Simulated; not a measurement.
# H_O (+2) in a 64-atom cell of SiBi2O5 (Cmc2_1), part 2 of 2

Wanted: the geometry of H_O at charge +2 in SiBi2O5 (Cmc2_1), and the states that it brings. We take a cell of 64 host atoms with 1 O taken out and 1 H put in.

Plane-wave PAW DFT, PBEsol; relaxation and single points of a defect supercell at fixed charge in a uniform background.

So far: The starting structure; Relaxation, PBEsol.

## 3. Single point on the relaxed structure

Level of this step: plane-wave PAW DFT, PBEsol; single point of a charged defect supercell on the structure relaxed with PBEsol.

This run also reports how far each state near the gap is spread, and the spin density at the nuclei.

File qp2_M1.point/input.yaml:

```yaml
crystal:
  checkpoint: "../qp2_M1.relax.run"
  host: checkpoint
total_charge: 2
basis:
  ecutwfc: 420
  xc_grid: 2
hamiltonian:
  xc: pbesol
kpoints:
  mp_grid: { grid: [1, 1, 1], shift: [0.25, 0.25, 0.25] }
magnetization:
  spin_polarized: true
  initial_magnetization: 1
  spin_locking: { lock_magnetization: hard }
scf:
  occupations: { method: fixed }
  max_iter: 100
output:
  forces: true
  eigenvalues: true
  charged_corrections:
    epsilon: [4.57, 5.22, 5.26]
    static_epsilon: [17.71, 36.94, 38.67]
    defect_position: [0.492498, 0.619727, 0.500303]
  eigenstates: { localisation: true }
  populations: true
  efg: {}
checkpoint:
  read: "../qp2_M1.relax.run"
  write: "../qp2_M1.point.run"
  compress: false
  write_wavefunctions: false
  write_every: 100000
```

The run is started by

```sh
$ dft run input.yaml --threads 4 --pin off --max-ram 6594MiB --backend cpu --events-out ev --progress --plain --runs-dir out
```

Numbers of over 12 decimals in the logs are rounded to 6 here.

The log of the run:

```text
[...]
crystal.checkpoint: the structure is that of <dir>, a `relax` run, at its step 13: its result, under pbesol at a charge of 2 e; 64 atoms read, 0 with a starting moment; crystal.structure_sha256 for this input is
Bi: output.efg is read without spin–orbit coupling, which moves field gradients at and beside such atoms by some per cent and up to a factor of two; PAW files take it under magnetization.noncollinear and magnetization.spin_orbit
[...]
Crystal: 64 atoms, lattice volume = 885.907 Å³
Basis set: ecut = 420 eV, 17341 PW (Γ), exchange–correlation on 144×150×108 points (8 copies of the dense FFT grid, shifted against one another)
Bands: 317, of which v1, the nominal top of the filled ones, is band 253 counted from 1 (252 counted from 0)
Symmetry: 1 space group operations
[...]
k-points: 1
[...]
Stability of the state it starts from, as read at its close in the collinear treatment: not read negative (Ritz values of 1 − χ₀K, real part plus size of imaginary part, from 1.1 to 1.3, by its mixing steps under no symmetry); [...]
Starting moments: Σ|m| = 1 μB on 64 of 64 sites; this step starts from the density that it was given
[...]
SCF iter   1: F=—  HF=-222769.636163 eV  |F-HF|=—  |Δ(HF+E_count)|=         —  Δρ=7.52e-7 (↑6.23e-7 ↓7.52e-7)  dr2=1.47e-8  dr2_m=4.37e-10  M=1.000 μB ∫|m|=1.103 μB  β_m=0.30  ethr=9.20e-12  ⟨swp⟩=3.0  Hψ=1546  notcnv=0
[...]
SCF iter   2: F=-222769.636163 eV  HF=-222769.636163 eV  |F-HF|=2.94e-9  |Δ(HF+E_count)|=  4.37e-10  Δρ=3.95e-7 (↑3.95e-7 ↓3.79e-7)  dr2=3.69e-9  dr2_m=1.25e-10  M=1.000 μB ∫|m|=1.103 μB  ethr=2.92e-12  ⟨swp⟩=2.0  Hψ=975  notcnv=0
SCF 1 converged in 2 iterations: F = -222769.636163 eV  dr2 = 3.69e-9
[...]
SCF converged after 2 iterations
[...]
Magnetization: 1.0000 μB (253.0000 up, 252.0000 down)
Absolute magnetization: 1.0971 μB (∫|ρ↑−ρ↓|, with the PAW one-centre terms)
[...]
Per-site moments (μB) at R_I (Å): [(-0.000200722, 0.667983), (-0.000169405, 0.666671), (0.00325147, 0.906151), [... 61 left out ...]
Free energy (F): -222769.636163 eV
[...]
Internal energy: -222769.636163 eV  (E = F + TS)
E sigma→0 (E₀):  -222769.636163 eV
Fermi energy:    8.172139 (↑ 8.172139, ↓ 8.168564) eV
[...]
--- Forces (eV/Å), atoms counted from 1 ---
  atom   1  Si    -0.00702541     0.00363378     0.00050133
  atom   2  Si    -0.00116426    -0.00033572    -0.00114232
  [... 7 atoms left out ...]
  atom  10  O      0.00215460     0.00174403     0.00054196
  [... 8 atoms left out ...]
  atom  19  Bi    -0.00341915    -0.00200749    -0.00310472
  [... 2 atoms left out ...]
  atom  22  Bi     0.00020141    -0.00012813    -0.00320532
  atom  23  H      0.00145465     0.00002820     0.00402432
  [... 1 atom left out ...]
  atom  25  O      0.00071466     0.00100490    -0.00208762
  atom  26  O      0.00081569     0.00014172    -0.00019054
  [... 9 atoms left out ...]
  atom  36  Bi    -0.00028473     0.00020646    -0.00085083
  [... 16 atoms left out ...]
  atom  53  Bi    -0.00066761    -0.00240120    -0.00075318
  [... 3 atoms left out ...]
  atom  57  O      0.00144267    -0.00019931     0.00051608
  [... 5 atoms left out ...]
  atom  63  O      0.00053833    -0.00012303     0.00064658
  [... 1 atom left out ...]
  max |Σ_I F_I| component: 9.78e-5 eV/Å
--- PAW observables at the nuclei: V_zz in 10²¹ V/m², potentials from the cell's mean, atoms counted from 1 ---
  [... 18 lines on atoms farther from the defect left out ...]
  atom  10  O  V_zz =    +3.617548   η = 0.7736   by run symmetry: allowed
            electrostatic potential = -625.868759 V   contact ρ = 2145.836446 e/Å³   contact ρ_s (e/Å³): all electrons +0.004807, valence +0.046696
  [... 16 lines on atoms farther from the defect left out ...]
  atom  19  Bi V_zz =   -42.996790   η = 0.5947   by run symmetry: allowed
[...]
atom  22  Bi V_zz =   -39.090283   η = 0.3087   by run symmetry: allowed
[...]
atom  23  H  V_zz =    +0.419980   η = 0.3980   by run symmetry: allowed
[...]
atom  25  O  V_zz =    -3.773963   η = 0.9171   by run symmetry: allowed
[...]
atom  26  O  V_zz =    +2.892738   η = 0.8921   by run symmetry: allowed
[...]
atom  36  Bi V_zz =   -39.602914   η = 0.2167   by run symmetry: allowed
[...]
atom  53  Bi V_zz =   -38.648903   η = 0.4149   by run symmetry: allowed
[...]
atom  57  O  V_zz =    +4.289775   η = 0.9655   by run symmetry: allowed
[...]
atom  63  O  V_zz =    +4.613918   η = 0.5522   by run symmetry: allowed
[...]
F Makov-Payne    = n/a  (the rows are of the electrons' constant alone; dft place-levels tells what screens the charge)
[...]
--- Band table (eV) ---
[...]
--- Löwdin populations: 64 sites ---
  site symbol       q [e]    m [muB]
     0     Si      2.3963    -0.0021
     1     Si      2.3887    -0.0018
  [... 7 atoms left out ...]
     9      O      6.7540     0.0272
  [... 8 atoms left out ...]
    18     Bi     13.5468     0.0007
  [... 2 atoms left out ...]
    21     Bi     13.6714     0.0020
    22      H      1.2031     0.0017
  [... 1 atom left out ...]
    24      O      6.7643     0.0113
    25      O      6.7555     0.0295
  [... 9 atoms left out ...]
    35     Bi     13.5672     0.0039
  [... 16 atoms left out ...]
    52     Bi     13.5384     0.0077
  [... 3 atoms left out ...]
    56      O      6.7630     0.0194
  [... 5 atoms left out ...]
    62      O      6.8194     0.0178
  [... 1 atom left out ...]
  spilling = 0.006896 (of n_electrons = 505.000000)
```

Elapsed: 16 s, on 4 threads of Intel Xeon 6975P-C (Granite Rapids), shared host; peak memory 2.8 GiB.

From eigenstates.tsv, first k-point; energies on the run's zero. The participation number counts the atoms that a state is spread over, of 64; bands count from 0.

| spin | band | energy (eV) | occupation | participation | largest share on | share |
| --- | --- | --- | --- | --- | --- | --- |
| down | 246 | 7.944 | 1.00 | 30.5 | O32 | 0.07 |
| down | 247 | 8.003 | 1.00 | 36.4 | O59 | 0.05 |
| down | 248 | 8.033 | 1.00 | 39.5 | O11 | 0.05 |
| down | 249 | 8.079 | 1.00 | 39.0 | O26 | 0.05 |
| down | 250 | 8.139 | 1.00 | 33.0 | O42 | 0.07 |
| down | 251 | 8.169 | 1.00 | 35.5 | O24 | 0.06 |
| down | 252 | 8.237 | 0.00 | 40.9 | O58 | 0.05 |
| down | 253 | 11.602 | 0.00 | 45.5 | Bi19 | 0.05 |
| down | 254 | 11.810 | 0.00 | 19.1 | Bi22 | 0.14 |
| down | 255 | 12.038 | 0.00 | 24.3 | Bi19 | 0.12 |
| down | 256 | 12.342 | 0.00 | 36.6 | Bi54 | 0.06 |
| up | 247 | 7.963 | 1.00 | 36.8 | O59 | 0.05 |
| up | 248 | 8.003 | 1.00 | 39.8 | O11 | 0.06 |
| up | 249 | 8.048 | 1.00 | 38.9 | O26 | 0.05 |
| up | 250 | 8.097 | 1.00 | 36.6 | O42 | 0.06 |
| up | 251 | 8.123 | 1.00 | 38.7 | O24 | 0.05 |
| up | 252 | 8.172 | 1.00 | 43.0 | O7 | 0.04 |
| up | 253 | 11.590 | 0.00 | 45.8 | Bi19 | 0.05 |
| up | 254 | 11.800 | 0.00 | 19.0 | Bi22 | 0.14 |
| up | 255 | 12.026 | 0.00 | 24.5 | Bi19 | 0.12 |
| up | 256 | 12.329 | 0.00 | 36.7 | Bi54 | 0.06 |
| up | 257 | 12.502 | 0.00 | 42.6 | Bi6 | 0.05 |

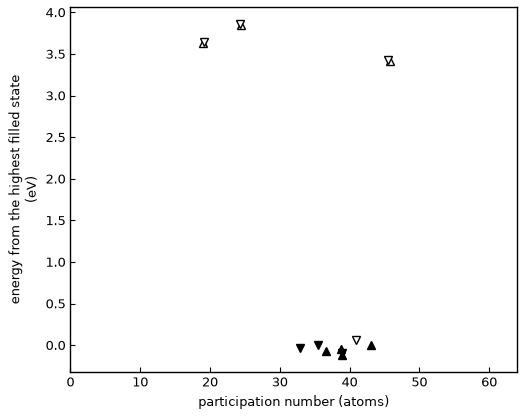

States next to the filling edge at the first k-point: energy against spread. Filled marks are occupied, open marks empty; triangles up and down are the spins.

Under PBEsol at one point at (¼, ¼, ¼), the highest filled state is spin up, spread over 43 of 64 atoms, and the lowest empty one, 0.07 eV above it, is spin down, spread over 41 of 64 atoms.

Löwdin populations of the atoms near the centre, and their excess over far atoms of the same element, which can also hold differences between inequivalent host sites (the log counts sites from 0):

| atom | distance from the centre (Å) | electrons | excess |
| --- | --- | --- | --- |
| H23 | 0.20 | 1.203 | - |
| Bi22 | 2.15 | 13.671 | 0.146 |
| Bi36 | 2.35 | 13.567 | 0.041 |
| Bi19 | 2.47 | 13.547 | 0.021 |
| O57 | 2.59 | 6.763 | -0.020 |
| Bi53 | 2.63 | 13.538 | 0.013 |
| O25 | 2.65 | 6.764 | -0.019 |
| O26 | 2.71 | 6.756 | -0.028 |

The largest moments in the atoms' spheres: O58 0.05, O39 0.04, O7 0.04, O55 0.04, O28 0.03, O60 0.03 μB.

Isotropic hyperfine couplings from the contact spin densities (Fermi contact term with core polarisation, no dipolar part), the largest:

```csv
atom,isotope,distance from the centre (Å),contact spin density (e/Å³),A (MHz)
Bi20,209Bi,5.93,19.9,2159.3
Bi52,209Bi,4.73,14.9,1616.6
Bi21,209Bi,4.35,12.2,1323.0
Bi4,209Bi,4.23,12.1,1307.8
Bi35,209Bi,5.93,11.0,1190.6
Bi5,209Bi,5.71,9.29,1006.3
Bi37,209Bi,4.35,9.09,984.3
Bi53,209Bi,2.63,6.63,718.2
Bi38,209Bi,6.04,6.58,713.0
Bi6,209Bi,4.57,6.57,711.6
```

## 4. A twin run

The first relaxation is repeated from another random start, with a change in its input.

File qp2_M1.try2/input.yaml:

```yaml
crystal:
  lattice:
    - [0.0, 0.0, -10.65471664]
    - [0.0, 10.96114708, 0.0]
    - [7.58560183, -2.74028677, 0.0]
  atoms:
    - { symbol: Si, position: [0.09979306, 0.16058631, 0.0] }
    - { symbol: Si, position: [0.34979306, 0.33941369, 0.0] }
[... 7 atom lines left out ...]
    - { symbol: O, position: [0.49242839, 0.37020311, 0.49905123] }
[... 1 atom line left out ...]
    - { symbol: O, position: [0.33770652, 0.45900433, 0.18380019] }
[... 6 atom lines left out ...]
    - { symbol: Bi, position: [0.37758924, 0.52779022, 0.66926942] }
[... 2 atom lines left out ...]
    - { symbol: Bi, position: [0.37758924, 0.69315551, 0.33073058] }
    - { symbol: H, position: [0.49242839, 0.6206775, 0.50094877] }
[... 1 atom line left out ...]
    - { symbol: O, position: [0.24242839, 0.62979689, 0.50094877] }
    - { symbol: O, position: [0.49242839, 0.87020311, 0.49905123] }
[... 9 atom lines left out ...]
    - { symbol: Bi, position: [0.62758924, 0.47220978, 0.33073058] }
[... 16 atom lines left out ...]
    - { symbol: Bi, position: [0.62758924, 0.80684449, 0.66926942] }
[... 3 atom lines left out ...]
    - { symbol: O, position: [0.74242839, 0.62979689, 0.50094877] }
[... 1 atom line left out ...]
    - { symbol: O, position: [0.58770652, 0.54099567, 0.81619981] }
[... 3 atom lines left out ...]
    - { symbol: O, position: [0.58770652, 0.63289577, 0.18380019] }
    - { symbol: O, position: [0.83770652, 0.86710423, 0.81619981] }
  host:
    repeats: [2, 2, 1]
    atoms:
      - { symbol: Si, position: [0.19958612, 0.32117263, 0.0] }
      - { symbol: Si, position: [0.69958612, 0.67882737, 0.0] }
      # ... 14 more atoms of the perfect host
total_charge: 2
basis:
  ecutwfc: 420
  xc_grid: 2
hamiltonian:
  xc: pbesol
kpoints:
  mp_grid: { grid: [1, 1, 1], shift: [0.25, 0.25, 0.25] }
magnetization:
  spin_polarized: true
  initial_magnetization: 1
  spin_locking: { lock_magnetization: hard }
scf:
  occupations: { method: cold, width: 0.3 }
  max_iter: 100
output:
  forces: true
  charged_corrections:
    epsilon: [4.57, 5.22, 5.26]
    static_epsilon: [17.71, 36.94, 38.67]
    defect_position: [0.492498, 0.619727, 0.500303]
relax:
  f_tol: 0.02
  max_steps: 40
  random_displacement: { amplitude: 0.08, seed: 6029 }
```

The log of the run:

```text
[...]
Crystal: 64 atoms, lattice volume = 885.907 Å³
Basis set: ecut = 420 eV, 17341 PW (Γ), exchange–correlation on 144×150×108 points (8 copies of the dense FFT grid, shifted against one another)
Bands: 317, of which v1, the nominal top of the filled ones, is band 253 counted from 1 (252 counted from 0)
Symmetry: 1 space group operations
k-points: 1
[...]
Starting moments: Σ|m| = 1 μB on 64 of 64 sites
[...]
SCF iter   1: F=—  HF=-222780.058455 eV  |F-HF|=—  |Δ(HF+E_count)|=         —  Δρ=3.67e-2 (↑3.59e-2 ↓3.67e-2)  dr2=5.18e1  dr2_m=1.42e-1  M=1.000 μB ∫|m|=1.222 μB  β_m=0.30  ethr=3.10e-3  ⟨swp⟩=7.0  Hψ=2518  notcnv=0
[...]
spin=Collinear: Kerker preconditioning applied to the charge; magnetization (m = ρ↑ − ρ↓) channel mixes plain (no charge-response kernel on spin).
SCF iter   2: F=—  HF=-222772.364676 eV  |F-HF|=—  |Δ(HF+E_count)|=    7.69e0  S|Δr|=   2.79e-7  Δρ=2.38e-2 (↑2.36e-2 ↓2.38e-2)  dr2=2.39e1  dr2_m=3.36e-2  M=1.000 μB ∫|m|=1.153 μB  β_m=0.52  ethr=3.10e-3  ⟨swp⟩=3.0  Hψ=1085  notcnv=0  defer=107
[...]
SCF iter  17: F=-222766.091041 eV  HF=-222766.091046 eV  |F-HF|=4.54e-6  |Δ(HF+E_count)|=   1.03e-7  S|Δr|=  3.32e-12  Δρ=1.11e-5 (↑9.08e-6 ↓1.11e-5)  dr2=5.63e-6  dr2_m=3.72e-8  M=1.000 μB ∫|m|=1.231 μB  ethr=1.98e-9  ⟨swp⟩=3.0  Hψ=1431  notcnv=0
SCF 1 converged in 17 iterations: F = -222766.091041 eV  dr2 = 5.63e-6
[...]
atom  22  Bi     0.00155813     0.00247669     0.00098263
  atom  23  H     -0.00194122    -0.00387799     0.00087384
  [... 1 atom left out ...]
  atom  25  O     -0.00026117     0.00223093    -0.00627055
  atom  26  O     -0.00149246    -0.00445451     0.00004389
  [... 9 atoms left out ...]
  atom  36  Bi     0.00348255     0.00215930    -0.00057028
  [... 16 atoms left out ...]
  atom  53  Bi    -0.00599920    -0.00005507    -0.00235140
  [... 3 atoms left out ...]
  atom  57  O     -0.00262993    -0.00113352     0.00310318
  [... 5 atoms left out ...]
  atom  63  O     -0.00072400    -0.00126591    -0.00031443
  [... 1 atom left out ...]
  max |Σ_I F_I| component: 3.55e-5 eV/Å
[...]
--- Band table (eV) ---
[...]
--- Relaxed structure (12 steps of the walk, 11 accepted, 0 SCFs on fresh bases) ---
  F+E_penalty+E_count = -222769.52156688 eV   max|allowed force component| = 9.627e-3 eV/Å
  atoms:
    - { symbol: Si, position: [0.102288, 0.161741, 3.571611073111857e-5] }
    - { symbol: Si, position: [0.352060, 0.340164, 0.001377] }
    [... 7 atoms left out ...]
    - { symbol: O, position: [0.493154, 0.372505, 0.501020] }
    [... 8 atoms left out ...]
    - { symbol: Bi, position: [0.375691, 0.517628, 0.682782] }
    [... 2 atoms left out ...]
    - { symbol: Bi, position: [0.383416, 0.692971, 0.332062] }
    - { symbol: H, position: [0.486951, 0.616534, 0.476582] }
    [... 1 atom left out ...]
    - { symbol: O, position: [0.245739, 0.630835, 0.503352] }
    - { symbol: O, position: [0.495711, 0.867399, 0.501475] }
    [... 9 atoms left out ...]
    - { symbol: Bi, position: [0.637355, 0.470692, 0.321490] }
    [... 16 atoms left out ...]
    - { symbol: Bi, position: [0.635882, 0.818358, 0.683279] }
    [... 3 atoms left out ...]
    - { symbol: O, position: [0.736790, 0.631265, 0.502323] }
    [... 5 atoms left out ...]
    - { symbol: O, position: [0.591353, 0.634099, 0.185127] }
    [... 1 atom left out ...]
[key lines of the parts left out:]
SCF converged after 9 iterations
Magnetization: 1.0000 μB (253.0000 up, 252.0000 down)
Free energy (F): -222769.521567 eV
Fermi energy:    8.256480 (↑ 10.094001, ↓ 8.256480) eV
```

Elapsed: 2.4 min, on 4 threads; peak memory 3 GiB; 9.4 min of CPU time.

The run converged with other settings, drawn as a test and not checked for convergence; the results below rest on the first set.

What was changed: wide smearing.

Its energy stands 0.115 eV above that of the sound run, in free energy, which holds the smearing's entropy term.

From the caveats of place-levels on the PBEsol run of this state at one point at (¼, ¼, ¼), each cut to its opening words:

- charge +2 (1 μB): how wide its charge is, is not read beside other atoms or cores, and a band state would take no correction
- charge +2 (1 μB): a band-filling correction moves a carrier to the host's band edge, which changes its energy by -0.293 eV
- charge +2 (1 μB): its displacements don't fall off away from the defect: farther atoms stand 0.044 Å off the host's places

## 5. What came out

* charge: +2
* total moment: 1.00 μB, locked in the input
* energy gained in the first finished relaxation of this state as set up: 3.38 eV, from the randomly displaced start
* largest displacement from the ideal sites: 0.19 Å
* neighbours of H23: Bi 1.99, Bi 2.31, Bi 2.55, O 2.58, O 2.67, O 2.67, O 2.70 Å
* move of H23 off its site: 0.19 Å
* highest filled state at the first k-point: spin up, spread over 43 of 64 atoms
* lowest empty state at the first k-point: 0.07 eV above it, spin down, spread over 41 of 64 atoms
* largest moment in an atom's sphere: 0.05 μB on O58; 1 other comes within a tenth of that

**Reading.** At charge +2 the cell relaxes by 3.38 eV from its start (a figure that depends in part on that start) in its first finished relaxation; after the last one (PBEsol) atoms stand up to 0.19 Å from the ideal sites; at the first k-point the highest filled state is spread over 43 of 64 atoms and the lowest empty one lies 0.07 eV above it. place-levels (PBEsol) holds charge +2 at 1 μB, and puts (+2/+1) at -0.01 eV (with band filling) above the valence top, with a gap of 2.71 eV. The energy fell by 3.375 eV from the randomly displaced start; against the sites as typed, H23 ends farthest off, by 0.19 Å, once the mean shift is taken out. Under PBEsol at one point at (¼, ¼, ¼), the place-levels run that reads this state adds a band-filling term of -0.29 eV, which it does where it finds carriers beyond a band edge of the host. Under PBEsol the spin or a carrier reads as spread out; as far as it is, those hyperfine couplings shrink as the cell grows and aren't those of a centre alone. What this leaves open: one k-point off the zone centre stands for the whole zone; the images are only 8.1 Å apart; PBEsol makes the gap too small and tends to spread out bound carriers; spin–orbit coupling, which can matter with heavy atoms, is left out.

[Logs are printed without paths, hosts, clocks, repeated set-up lines and the standing remarks that a program may print on its own settings, such as how far it seeks lower states.]

[Hosts, paths, dates, database ids (printed as entryN), source tags and the programs' standing remarks are cut or masked in the printed files.]

[A defect's name tells the site on which it was built; relaxed atoms can leave that site.]

[For some hosts the program warned that the k-mesh of the response run may be too coarse for force constants and the static dielectric constant; such warnings are not shown here.]
